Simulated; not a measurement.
# Te_N (0) in a 72-atom cell of GaN (P6_3mc), part 2 of 2

Wanted: the geometry of Te_N at charge 0 in GaN (P6_3mc), and the states that it brings. We take a cell of 72 host atoms with 1 N taken out and 1 Te put in.

Plane-wave PAW DFT, r2SCAN; relaxation and single points of a defect supercell.

So far: Set-up; Relaxing the atoms, r2SCAN.

## (2) Relaxing the atoms, r2SCAN (continued)

Level of this step: plane-wave PAW DFT, r2SCAN; relaxation of all atoms of a defect supercell; PAW set soft_1.

Step by step:

```
step  energy less that of the first step (eV)  largest force component (eV/Å)
   1                                   0.0000                         20.5756
   2                                 -11.0764                          8.1874
   3                                 -15.8797                          2.8478
   4                                 -16.7270                          0.5639
   5                                 -16.7568                          0.1534
   6                                 -16.7599                          0.0498
   7                                 -16.7601                          0.0318
   8                                 -16.7604                          0.0095
```

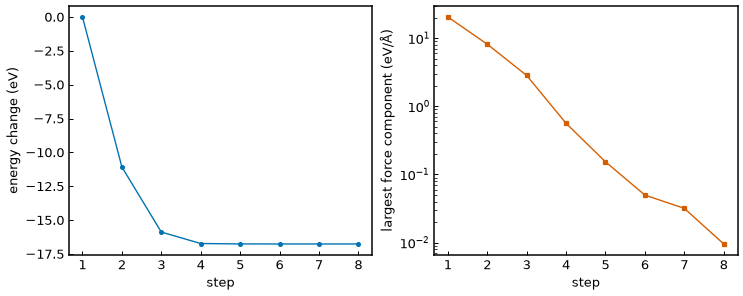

Energy and largest force along the relaxation.

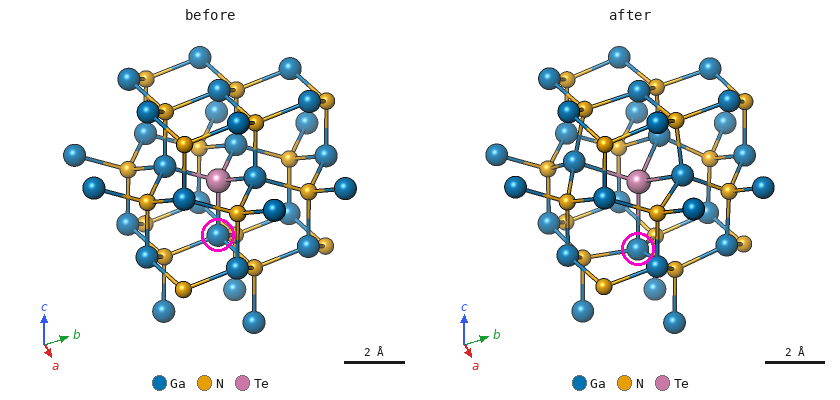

Before and after: the atoms that start within 5 Å of the centre. Ga33, which moves most, is ringed if it is among them.

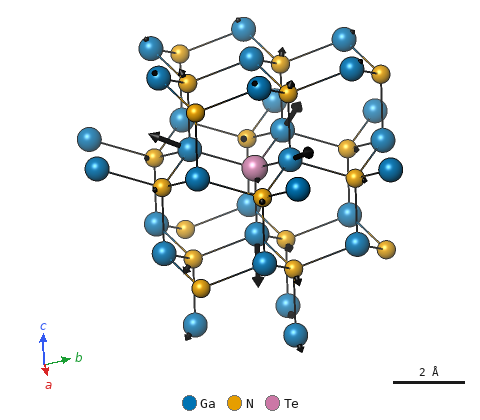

Displacements in the relaxation from the typed sites near the centre, exaggerated, the mean shift taken out; the longest in the cell stands for 0.56 Å.

The atoms that moved most (Å, from the sites as typed, ahead of the random displacement, the mean shift of all atoms taken out):

```csv
atom,dx,dy,dz,length
Ga33,0.005,-0.003,-0.560,0.560
Ga34,-0.367,0.209,0.179,0.458
Ga58,0.355,0.206,0.178,0.447
Ga26,-0.004,-0.393,0.175,0.431
N60,0.064,0.035,-0.112,0.134
N28,0.001,-0.072,-0.109,0.131
N36,-0.055,0.033,-0.112,0.129
N32,-0.001,-0.054,0.108,0.121
```

The largest force component ends at 0.0095 eV/Å, within the tolerance of 0.02 eV/Å. The energy fell by 16.76 eV, counted from the randomly displaced start.

Neighbours of Te35 at the end:

```csv
atom,distance (Å)
Ga26,2.410
Ga58,2.413
Ga34,2.418
Ga33,2.446
N43,3.235
N67,3.237
N11,3.242
N36,3.246
N59,3.251
N3,3.252
N60,3.255
N27,3.255
N28,3.261
Ga37,3.290
```

## (3) Single point

Defect states can disperse in a cell of this size, so the energy is taken again at a 2×2×2 shifted mesh, on the relaxed structure. This run also reports how far each state near the gap is spread, and the spin density at the nuclei.

The sampling is now a 2×2×2 shifted mesh.

Input file q0_M1.point/input.yaml:

```yaml
crystal:
  checkpoint: "../q0_M1.relax.run"
  host: checkpoint
basis:
  ecutwfc: 500
  xc_grid: 2
hamiltonian:
  xc: r2scan
  pseudopotentials: { kind: paw, paw: { folder: soft_1 } }
kpoints:
  mp_grid: { grid: [2, 2, 2], shift: [0.5, 0.5, 0.5] }
magnetization:
  spin_polarized: true
  initial_magnetization: 1
  spin_locking: { lock_magnetization: hard }
scf:
  occupations: { method: fermi_dirac, width: 0.01 }
  max_iter: 60
output:
  forces: true
  eigenvalues: true
  charged_corrections:
    epsilon: [5.83, 5.83, 6.02]
    static_epsilon: [10.1, 10.1, 11.19]
    defect_position: [0.555556, 0.444444, 0.437947]
  eigenstates: { localisation: true }
  populations: true
  efg: {}
checkpoint:
  read: "../q0_M1.relax.run"
  write: "../q0_M1.point.run"
  compress: false
  write_wavefunctions: false
  write_every: 100000
```

On the command line:

```
$ dft run input.yaml --threads 4 --pin off --max-ram 15073MiB --backend cpu --events-out ev --progress --plain --runs-dir out
```

Numbers of over 12 decimals in the logs are rounded to 6 here.

Output:

```text
[...]
crystal.checkpoint: the structure is that of <dir>, a `relax` run, at its step 8: its result, under r2scan at a charge of 0 e; 72 atoms read, 0 with a starting moment; crystal.structure_sha256 for this input is
Te: output.efg is read without spin–orbit coupling, which moves field gradients at and beside such atoms by some per cent and up to a factor of two; PAW files take it under magnetization.noncollinear and magnetization.spin_orbit
[...]
Crystal: 72 atoms, lattice volume = 818.845 Å³
Basis set: ecut = 500 eV, 20899 PW (Γ), exchange–correlation on 144×144×160 points (8 copies of the dense FFT grid, shifted against one another)
Bands: 402, of which v1, the nominal top of the filled ones, is band 330 counted from 1 (329 counted from 0)
Symmetry: 1 space group operations
[...]
k-points: 4 of 8 (time reversal used)
[...]
Stability of the state it starts from, as read at its close in the collinear treatment: not read, because the mixer in use, unlike msr1, does not test its closes by its own steps (another_mixer); its run was given moments
Starting moments: Σ|m| = 1 μB on 72 of 72 sites; this step starts from the density that it was given
[...]
SCF iter  11: F=-156952.770276 eV  HF=-156952.770276 eV  |F-HF|=1.34e-9  |Δ(HF+E_count)|=   9.11e-9  Δρ=8.29e-7 (↑8.15e-7 ↓8.29e-7)  dr2=1.16e-8  dr2_τ=1.02e-10  dr2_m=3.58e-10  M=1.000 μB ∫|m|=1.097 μB  ethr=7.58e-12  ⟨swp⟩=3.0  Hψ=8200  notcnv=0
SCF 1 converged in 11 iterations: F = -156952.770276 eV  dr2 = 1.16e-8
[...]
this state was not tested for a lower state beside it, because the mixer in use, unlike msr1, does not test its closes by its own steps (another_mixer; see scf.mixing.algorithm and scf.lower_state_search)
SCF converged after 11 iterations
Magnetization: 1.0000 μB (330.0000 up, 329.0000 down)
Absolute magnetization: 1.0607 μB (∫|ρ↑−ρ↓|, with the PAW one-centre terms)
[...]
Per-site moments (μB) at R_I (Å): [(0.00195383, 0.799837), (0.00277409, 0.798905), (0.013491, 0.787395), [... 69 left out ...]
Free energy (F): -156952.770276 eV
[...]
Internal energy: -156952.770276 eV  (E = F + TS)
E sigma→0 (E₀):  -156952.770276 eV
Fermi energy:    13.323539 (↑ 13.804273, ↓ 11.592369) eV
[...]
--- Forces (eV/Å), atoms counted from 1 ---
  atom   1  Ga    -0.03209980     0.00320032    -0.01486296
  atom   2  Ga    -0.00266420    -0.02523486     0.00572571
  atom   3  N      0.00653123    -0.05296104     0.01579025
  [... 22 atoms left out ...]
  atom  26  Ga     0.03604475     0.01674871     0.00853856
  atom  27  N     -0.01171970    -0.01305990    -0.00790812
  [... 5 atoms left out ...]
  atom  33  Ga    -0.00838170     0.01016131     0.00898118
  atom  34  Ga     0.09023007    -0.03816895    -0.02592879
  atom  35  Te    -0.01742854     0.00186599    -0.02777622
  [... 1 atom left out ...]
  atom  37  Ga     0.00662753    -0.00118367     0.01083952
  [... 20 atoms left out ...]
  atom  58  Ga    -0.04785689    -0.06147616    -0.01918492
  atom  59  N     -0.01167863     0.02972489     0.03678438
  [... 7 atoms left out ...]
  atom  67  N      0.04529054     0.00730940     0.02020032
  [... 5 atoms left out ...]
  max |Σ_I F_I| component: 3.69e-3 eV/Å
--- PAW observables at the nuclei: V_zz in 10²¹ V/m², potentials from the cell's mean, atoms counted from 1 ---
  [... 4 lines on atoms farther from the defect left out ...]
  atom   3  N  V_zz =    -2.287545   η = 0.7541   by run symmetry: allowed
            electrostatic potential = -518.488283 V   contact ρ = 1412.676322 e/Å³   contact ρ_s (e/Å³): all electrons +0.529218, valence +0.519529
  [... 44 lines on atoms farther from the defect left out ...]
  atom  26  Ga V_zz =    +8.222695   η = 0.0305   by run symmetry: allowed
[...]
atom  27  N  V_zz =    -2.170260   η = 0.7918   by run symmetry: allowed
[...]
atom  33  Ga V_zz =   +11.188605   η = 0.0181   by run symmetry: allowed
[...]
atom  34  Ga V_zz =    +8.167811   η = 0.0311   by run symmetry: allowed
[...]
atom  35  Te V_zz =    +3.122289   η = 0.0985   by run symmetry: allowed
[...]
atom  37  Ga V_zz =    +1.849087   η = 0.0667   by run symmetry: allowed
[...]
atom  58  Ga V_zz =    +8.313390   η = 0.0171   by run symmetry: allowed
[...]
atom  59  N  V_zz =    -2.219843   η = 0.8050   by run symmetry: allowed
[...]
atom  67  N  V_zz =    -2.357213   η = 0.7811   by run symmetry: allowed
[...]
--- Band table (eV; the first three rows and the last of 8) ---
[...]
[... further k-points left out ...]
--- Löwdin populations: 72 sites ---
  site symbol       q [e]    m [muB]
     0     Ga     12.1506     0.0096
     1     Ga     12.1453     0.0119
     2      N      5.8205     0.0159
  [... 22 atoms left out ...]
    25     Ga     12.3772     0.0284
    26      N      5.8196     0.0142
  [... 5 atoms left out ...]
    32     Ga     12.3364     0.0144
    33     Ga     12.3853     0.0448
    34     Te     15.5936    -0.0034
  [... 1 atom left out ...]
    36     Ga     12.1738     0.0324
  [... 20 atoms left out ...]
    57     Ga     12.3796     0.0341
    58      N      5.8192     0.0156
  [... 7 atoms left out ...]
    66      N      5.8208     0.0177
  [... 5 atoms left out ...]
  spilling = 0.001776 (of n_electrons = 659.000000)
```

Run time: 7.2 min. Hardware: 4 threads of Arm Neoverse V2, shared host; peak memory 8.1 GiB; 27 min of CPU time.

Under r2SCAN at a 2×2×2 shifted mesh the largest force component on this structure is 0.10 eV/Å, so it isn't at rest in these settings.

From eigenstates.tsv, first k-point; energies on the run's zero. The participation number counts the atoms that a state is spread over, of 72; bands count from 0.

```csv
spin,band,energy (eV),occupation,participation,largest share on,share
down,323,9.262,1.00,36.6,N12,0.05
down,324,9.392,1.00,43.6,N51,0.04
down,325,9.451,1.00,40.8,N55,0.05
down,326,9.548,1.00,20.8,Te35,0.16
down,327,9.749,1.00,17.9,Te35,0.17
down,328,9.895,1.00,13.0,Te35,0.20
down,329,13.663,0.00,61.3,Ga34,0.03
down,330,14.239,0.00,39.4,Ga26,0.07
down,331,14.393,0.00,42.2,Ga34,0.08
down,332,14.614,0.00,55.9,Ga58,0.04
down,333,14.688,0.00,58.7,Ga33,0.04
up,324,9.367,1.00,43.5,N51,0.04
up,325,9.427,1.00,40.5,N55,0.05
up,326,9.524,1.00,20.8,Te35,0.16
up,327,9.727,1.00,17.6,Te35,0.18
up,328,9.870,1.00,12.9,Te35,0.20
up,329,13.561,1.00,56.2,Ga34,0.04
up,330,14.119,0.00,37.4,Ga58,0.07
up,331,14.271,0.00,36.7,Ga34,0.10
up,332,14.541,0.00,52.9,Ga58,0.05
up,333,14.640,0.00,58.8,N28,0.04
up,334,14.755,0.00,59.4,Ga34,0.04
```

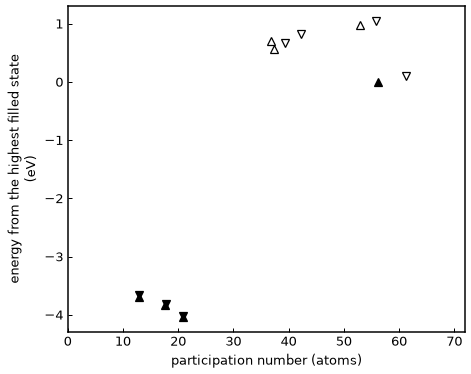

States next to the filling edge at the first k-point: energy against spread. Filled marks are occupied, open marks empty; triangles up and down are the spins.

Valence electrons by atom (Löwdin), nearest atoms first, with the excess over far atoms of the same element, which can also hold differences between inequivalent host sites (the log counts sites from 0):

```
atom  distance from the centre (Å)  electrons  excess
Te35                          0.06     15.594       -
Ga26                          2.38     12.377   0.221
Ga58                          2.39     12.380   0.223
Ga34                          2.41     12.385   0.229
Ga33                          2.51     12.336   0.180
Ga37                          3.23     12.174   0.017
 N27                          3.24      5.820  -0.005
  N3                          3.24      5.821  -0.004
```

The atoms' spheres hold 0.57 of the 1 μB, none over 0.03 μB.

Contact couplings A = (2/3) μ0 ge μB gN μN ρs / (2S h), for each element's most abundant magnetic isotope:

```
atom  isotope  distance from the centre (Å)  contact spin density (e/Å³)  A (MHz)
Ga37     69Ga                          3.23                         2.74    436.9
Ga34     69Ga                          2.41                         1.35    214.5
Ga58     69Ga                          2.39                         1.01    161.8
Ga66     69Ga                          3.74                        0.891    142.1
 Ga2     69Ga                          3.74                        0.853    136.0
Ga26     69Ga                          2.38                        0.842    134.2
Ga50     69Ga                          3.73                        0.790    125.9
Ga17     69Ga                          5.85                        0.784    125.0
Ga41     69Ga                          3.74                        0.707    112.7
 Ga9     69Ga                          3.74                        0.695    110.8
```

From the caveats of place-levels on the r2SCAN run of this state at a 2×2×2 shifted mesh, each cut to its opening words:

- charge 0 (1 μB): a band-filling correction moves a carrier to the host's band edge, which changes its energy by -0.872 eV
- charge 0 (1 μB): its displacements don't fall off away from the defect: farther atoms stand 0.029 Å off the host's places
- charge 0 (1 μB): its moments are held at its close (magnetization.spin_locking), by a field of 0.241 eV a Bohr magneton, and its energy and levels are of the state that this [...]
- charge 0 (1 μB): flagged: stability check not made

## (4) Results

```yaml
charge: 0
total_moment: 1.00 μB, locked in the input
energy_gained_in_the_first_finished_relaxation_of_this_state_as_set_up: 16.76 eV, from the randomly displaced start
largest_displacement_from_the_ideal_sites: 0.56 Å
neighbours_of_te35: Ga 2.41, Ga 2.41, Ga 2.42, Ga 2.45, N 3.23, N 3.24, N 3.24, N 3.25, N 3.25, N 3.25, N 3.25, N 3.26, N 3.26, Ga 3.29 Å
move_of_te35_off_its_site: 0.07 Å
states_at_the_filling_edge: highest filled above lowest empty
```

At charge 0 the cell relaxes by 16.76 eV from its start (a figure that depends in part on that start) in its first finished relaxation; after the last one (r2SCAN) atoms stand up to 0.56 Å from the ideal sites. place-levels (r2SCAN) holds charge 0 at 1 μB, and puts (+1/0) at 2.41 eV (with band filling) and (0/−1) at 3.63 eV (with band filling) above the valence top, with a gap of 2.35 eV. The energy fell by 16.760 eV from the randomly displaced start; against the sites as typed, Ga33 ends farthest off, by 0.56 Å, once the mean shift is taken out. Under r2SCAN at a 2×2×2 shifted mesh, the highest filled level lies above the lowest empty one, over k-points or spin channels, under a smearing of 0.01 eV. Under r2SCAN at a 2×2×2 shifted mesh, the place-levels run that reads this state adds a band-filling term of -0.87 eV, which it does where it finds carriers beyond a band edge of the host. Under r2SCAN the spin or a carrier reads as spread out; as far as it is, those hyperfine couplings shrink as the cell grows and aren't those of a centre alone. What this leaves open: r2SCAN makes the gap too small and tends to spread out bound carriers; spin–orbit coupling, which can matter with heavy atoms, is left out; force components of up to 0.10 eV/Å remain in a run at the final settings.

[Logs are printed without paths, hosts, clocks, repeated set-up lines and the standing remarks that a program may print on its own settings, such as how far it seeks lower states.]

[Hosts, paths, dates, database ids (printed as entryN), source tags and the programs' standing remarks are cut or masked in the printed files.]

[A defect's name tells the site on which it was built; relaxed atoms can leave that site.]

[For some hosts the program warned that the k-mesh of the response run may be too coarse for force constants and the static dielectric constant; such warnings are not shown here.]
